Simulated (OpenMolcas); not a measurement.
**Yb³⁺ among point charges: CASSCF and CASPT2 levels and susceptibility**

Aim: the splitting of the states of Yb³⁺ in the field of 6 point charges, its lowest levels with spin-orbit coupling and its magnetic susceptibility.

The numbers are computed with OpenMolcas 26.06 (state-averaged CASSCF and CASPT2, spin-orbit coupling by RASSI with atomic mean-field integrals), except any that are marked as measured or tabulated.

**1. The atom as given**

```
Species                           : Yb³⁺ (ytterbium, Z = 70, 67 electrons)
Basis                             : ANO-RCC-VDZP [7s6p4d2f1g], 68 functions
Scalar Hamiltonian                : DKH2, point nucleus
Inactive shells                   : 1s 2s 2p 3s 3p 3d 4s 4p 4d 5s 5p
Active space                      : 13 electrons in 7 orbitals (4f)
Some configurations of this space : 4f¹³
Orbitals                          : optimised for the highest spin of each parity, averaged over all roots
```

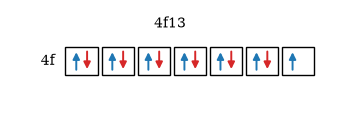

Outer shells as boxes.

The ion sits among 6 point charges of -1 e arranged as a trigonal antiprism (D3d), 2.68 Å from the ion, with a polar angle of 48.7° against the regular 54.74°.

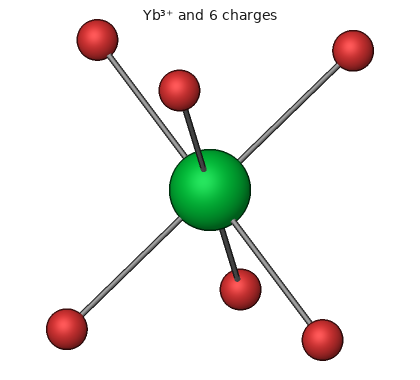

The ion and the point charges (red).

Each step is its own input file, run in one work folder so that later steps find the files of earlier ones. Labels, J, g values, rates, χT and fits are worked out afterwards by a script from the matrices that RASSI stores. The input lists half of the charges; inversion (Group=XYZ) makes the rest.

**2. Basis and integrals**

Contents of a.inp:

```
&GATEWAY
Coord
1

Yb 0.0 0.0 0.0
Basis=ANO-RCC-VDZP
Group=XYZ
NoMove
AngMom=0.0 0.0 0.0
AMFI
XField
3 Angstrom 0
0.000000 2.013841 1.768288 -1.000000
1.744038 -1.006921 1.768288 -1.000000
1.744038 1.006921 -1.768288 -1.000000
&SEWARD
```

Run with:

```sh
OMP_NUM_THREADS=1 MOLCAS_MEM=2252 MOLCAS_PROJECT=a pymolcas a.inp > a.log
```

The log of the run:

```text
Basis set label: YB.ANO-RCC...7S6P4D2F1G.

      Electronic valence basis set:
      ------------------
      Associated Effective Charge  70.000000 au
      Associated Actual Charge     70.000000 au
      Nuclear Model: Point charge

      Shell  nPrim  nBasis  Cartesian Spherical Contaminant
         s      25       7        X
         p      22       6        X
         d      15       4                 X
         f      11       2                 X
         g       4       1                 X
                  Relativistic Douglas-Kroll-Hess integrals:
                    - DKH order of Hamiltonian: 2
                    - DKH order of Properties : 0
                  Atomic mean-field integrals
```

**3. CASSCF: doublets of odd parity, 7 roots**

Contents of a.inp:

```
&RASSCF
FileOrb=start.orb
Symmetry=2
Spin=2
nActEl=13 0 0
Inactive=15 12
Ras2=0 7
CIRoot=7 7 1
SDav=7
CIMx=300
Iter=120 100
PrWF=0.3
OrbListing=Nothing
MaxOrb=0
>>> COPY $Project.JobIph JOB001
```

start.orb holds the contracted functions of the basis, ordered by shell, or the orbitals of the step before.

The log of the run, cut to the lines that bear on the results:

```text
[...]
      Number of active orbitals                  7
[...]
      Spin quantum number                      0.5
[...]
      Active orbitals                            0   7
[...]
      Number of CSFs                             7
      Number of root(s) required                 7
[...]
      Convergence after 27 iterations
[...]
      Natural orbitals and occupation numbers for root  1
      sym 2:   2.000000   2.000000   2.000000   1.000000   2.000000   2.000000   2.000000
      Natural orbitals and occupation numbers for root  2
      sym 2:   2.000000   2.000000   1.000000   2.000000   2.000000   2.000000   2.000000
      Natural orbitals and occupation numbers for root  3
      sym 2:   2.000000   2.000000   2.000000   2.000000   1.000000   2.000000   2.000000
::    RASSCF root number  1 Total energy: -14048.58605140
::    RASSCF root number  2 Total energy: -14048.58595393
::    RASSCF root number  3 Total energy: -14048.58595393
::    RASSCF root number  4 Total energy: -14048.58535842
::    RASSCF root number  5 Total energy: -14048.58535842
::    RASSCF root number  6 Total energy: -14048.58375842
::    RASSCF root number  7 Total energy: -14048.58373589
```

**4. RASSI: spin-orbit coupling between the states**

Contents of a.inp:

```
&RASSI
NrOfJobIphs=1 7
1 2 3 4 5 6 7
IphNames
JOB001
EJob
SpinOrbit
DIPRint=1.0
SOCoupling=1000.0
Subsets=2
Property=9
'ANGMOM' 1 'ANGMOM' 2 'ANGMOM' 3 'MLTPL  1' 1 'MLTPL  1' 2 'MLTPL  1' 3
'AMFI' 1 'AMFI' 2 'AMFI' 3
SOProperty=3
'ANGMOM' 1 'ANGMOM' 2 'ANGMOM' 3
```

The log of the run, cut to the lines that bear on the results:

```text
SPIN-FREE ENERGIES:
  (Shifted by EMIN (a.u.) =     -14048.5860513968)
 SF State       Relative EMIN(au)   Rel lowest level(eV)    D:o, cm**(-1)      L_eff
     1             0.0000000000        0.0000000000              0.0000         3.0
     2             0.0000974665        0.0026521993             21.3914         3.0
     3             0.0000974686        0.0026522547             21.3919         3.0
     4             0.0006929726        0.0188567454            152.0899         3.0
     5             0.0006929733        0.0188567636            152.0901         3.0
     6             0.0022929730        0.0623949748            503.2494         3.0
     7             0.0023155085        0.0630081950            508.1954         3.0
     Dipole printing threshold changed to   1.00000000E+00
Eigenvalues of complex Hamiltonian:
   -----------------------------------
  (Shifted by EMIN (a.u.) =     -14048.5860513968)
 SO State       Relative EMIN(au)   Rel lowest level(eV)    D:o, cm**(-1)     J-value
     1            -0.0205435291        0.0000000000              0.0000         3.4
     2            -0.0205435291        0.0000000000              0.0000         3.4
     3            -0.0202977930        0.0066868207             53.9328         3.2
     4            -0.0202977930        0.0066868207             53.9328         3.2
     5            -0.0196657109        0.0238866508            192.6588         2.7
     6            -0.0196657109        0.0238866508            192.6588         2.7
     7            -0.0182480569        0.0624629820            503.7979         1.5
     8            -0.0182480569        0.0624629820            503.7979         1.5
     9             0.0275337323        1.3082489296          10551.7392         2.4
    10             0.0275337323        1.3082489296          10551.7392         2.4
    11             0.0279451071        1.3194430104          10642.0256         2.1
[...]
```

These steps: 3.3 s of run time, 1 thread of Arm Neoverse V1, shared host.

States without spin-orbit coupling:

```
state  degeneracy  E (cm-1)  free-ion L (%)
  2A2           1         0         F (100)
   2E           2        21         F (100)
   2E           2       152         F (100)
  2A1           1       503         F (100)
  2A2           1       508         F (100)
```

With spin-orbit coupling:

```
E (cm-1)  Degeneracy  Label  2S+1     J  abs mJ (%)               g
     0.0           2   E1/2     2  3.50    1/2 (95)  0.92 4.46 4.46
    53.9           2   E3/2     2  3.50   3/2 (100)  0.00 0.00 3.44
   192.7           2   E1/2     2  3.50    5/2 (96)  0.04 0.04 5.46
   503.8           2   E1/2     2  3.50    7/2 (99)  0.07 0.07 7.95
   10552           2   E1/2     2  2.50    1/2 (99)  0.81 2.55 2.55
   10642           2   E3/2     2  2.50   3/2 (100)  0.00 0.00 2.56
   10976           2   E1/2     2  2.50    5/2 (99)  0.02 0.02 4.22
```

Principal g values are given for doublets only; a zero marks a field direction without first-order Zeeman splitting.

Powder χT (cm³ K/mol): 1.34 at 2 K, 1.43 at 5 K, 1.59 at 10 K, 1.87 at 20 K, 2.24 at 50 K, 2.40 at 100 K, 2.46 at 150 K, 2.49 at 200 K, 2.52 at 250 K, 2.53 at 300 K.

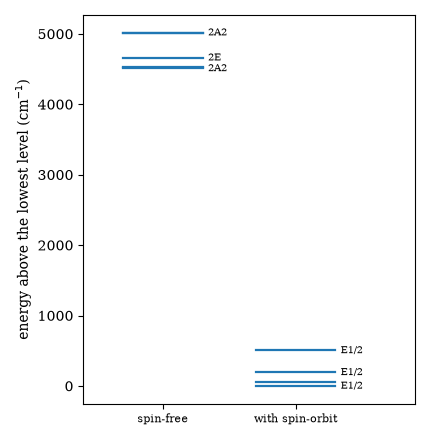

The states in the field without (left) and with (right) spin-orbit coupling.

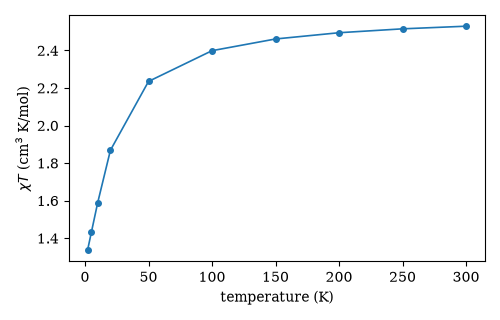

χT against temperature.

Orbitals of the lowest block (energies include the constant potential of the surroundings):

```
shell     space  energy (hartree)  mean occupation  ⟨r²⟩ (bohr²)
   1s  inactive        -2261.7558            2.000      0.000497
   2s  inactive         -388.3862            2.000       0.00812
   2p  inactive         -343.2963            6.000       0.00664
   3s  inactive          -89.7671            2.000        0.0534
   3p  inactive          -75.8256            6.000        0.0538
   3d  inactive          -58.2930           10.000        0.0451
   4s  inactive          -18.8474            2.000         0.270
   4p  inactive          -14.1530            6.000         0.305
   4d  inactive           -7.7448           10.000         0.365
   4f      RAS2                             13.000         0.688
   5s  inactive           -2.4518            2.000          1.68
   5p  inactive           -1.2131            6.000          2.30
```

**5. CASPT2: IPEA 0.25, imaginary shift 0.1 (closed shells correlated: 5s 5p)**

Contents of a.inp:

```
>>> COPY JOB001 $Project.JobIph
&CASPT2
Multistate=7 1 2 3 4 5 6 7
NoMult
Frozen=14 9
IPEA=0.25
Imaginary=0.1
MaxIter=60
WThr=0.0 0.3 0.05
PrWF=0.5
NoMix
```

The log of the run:

```text
Orbital specifications:
      -----------------------

      Symmetry species                           1   2
                                                ag  au
      Frozen orbitals                           14   9
      Inactive orbitals                          1   3
      Active orbitals                            0   7
      Secondary orbitals                        21  13
      Deleted orbitals                           0   0
      Number of basis functions                 36  32
Type of calculation                        SS-CASPT2
      Fock operator                              state-specific
      IPEA shift                                 0.25
      Real shift                                 0.00
      Imaginary shift                            0.10
      The input orbitals will be transformed to quasi-canonical
Reference energy:      -14048.5860513968
      E2 (Non-variational):      -0.7812039713
      Shift correction:          -0.0001783770
      E2 (Variational):          -0.7813823484
      Total energy:          -14049.3674337452
      Residual norm:              0.0000008698
      Reference weight:           0.90308
      Contributions to the CASPT2 correlation energy
      Active & Virtual Only:         -0.4692982645
      One Inactive Excited:          -0.1910301302
      Two Inactive Excited:          -0.1208755766
Reference energy:      -14048.5859539303
      E2 (Non-variational):      -0.7813492782
      Shift correction:          -0.0001786733
      E2 (Variational):          -0.7815279515
      Total energy:          -14049.3674818818
      Residual norm:              0.0000008573
      Reference weight:           0.90302
      Contributions to the CASPT2 correlation energy
      Active & Virtual Only:         -0.4693529518
      One Inactive Excited:          -0.1911188172
      Two Inactive Excited:          -0.1208775092
::    CASPT2 Root  1     Total energy: -14049.36743375
::    CASPT2 Root  2     Total energy: -14049.36748188
::    CASPT2 Root  3     Total energy: -14049.36747861
::    CASPT2 Root  4     Total energy: -14049.36661822
::    CASPT2 Root  5     Total energy: -14049.36663712
::    CASPT2 Root  6     Total energy: -14049.36501575
::    CASPT2 Root  7     Total energy: -14049.36502546
```

This run: 1.4 s of run time, 1 thread of Arm Neoverse V1, shared host.

SS-CASPT2: lowest energy less the reference's lowest, -0.7814 hartree; reference weights 0.903.

Spin-free states, with their symmetry labels:

```
state  degeneracy  E (cm-1)  free-ion L (%)
   2E           2         0         F (100)
  2A2           1        10         F (100)
   2E           2       187         F (100)
  2A2           1       539         F (100)
  2A1           1       541         F (100)
```

With spin-orbit coupling:

| E (cm-1) | Degeneracy | Label | 2S+1 | J | abs mJ (%) | g |
| --- | --- | --- | --- | --- | --- | --- |
| 0 | 2 | E1/2 | 2 | 3.50 | 1/2 (95) | 0.89 4.44 4.44 |
| 54 | 2 | E3/2 | 2 | 3.50 | 3/2 (100) | 0.00 0.00 3.44 |
| 230 | 2 | E1/2 | 2 | 3.50 | 5/2 (96) | 0.07 0.07 5.43 |
| 540 | 2 | E1/2 | 2 | 3.50 | 7/2 (99) | 0.06 0.06 7.96 |
| 10550 | 2 | E1/2 | 2 | 2.50 | 1/2 (99) | 0.81 2.55 2.55 |
| 10660 | 2 | E3/2 | 2 | 2.50 | 3/2 (100) | 0.00 0.00 2.56 |
| 11010 | 2 | E1/2 | 2 | 2.50 | 5/2 (99) | 0.03 0.03 4.22 |

Powder χT (cm³ K/mol): 1.32 at 2 K, 1.42 at 5 K, 1.58 at 10 K, 1.85 at 20 K, 2.21 at 50 K, 2.37 at 100 K, 2.44 at 150 K, 2.48 at 200 K, 2.50 at 250 K, 2.52 at 300 K.

**6. The methods side by side**

A. CASSCF
B. SS-CASPT2, IPEA 0.25, imaginary shift 0.1 (closed shells correlated: 5s 5p)

```
method  ground state  first state of that spin (cm-1)  first gap with spin-orbit (cm-1)  χT at 300 K
     A           2A2                         2E 21.39                              53.9         2.53
     B            2E                         2A2 10.2                              53.9         2.52
```

**7. What came out**

| quantity | value |
| --- | --- |
| method | SS-CASPT2, IPEA 0.25, imaginary shift 0.1 (closed shells correlated: 5s 5p) |
| spin-free ground state | 2E, 2-fold in its orbital part |
| first state of the same spin within the active space | 2A2 at 10.2 cm⁻¹ |
| lowest level | 2-fold E1/2, g = 0.89, 4.44, 4.44 |
| next level | 53.9 cm⁻¹ |
| χT at 300 K | 2.52 cm³ K/mol |
| effective moment at 300 K | 4.49 μB |

Cost by method:

```
                                              method  time of its own steps  time with the reference
                                           A. CASSCF                  3.3 s                    3.3 s
B. SS-CASPT2, IPEA 0.25, imaginary shift 0.1, +5s 5p                  1.4 s                    4.7 s
```

Times are of one thread on a shared host.

In words: The spin-free ground state (2E) comes to 100 % from free-ion F terms and keeps the highest spin of the shell. Point charges carry no covalency, so the field is a model and not that of real ligands.
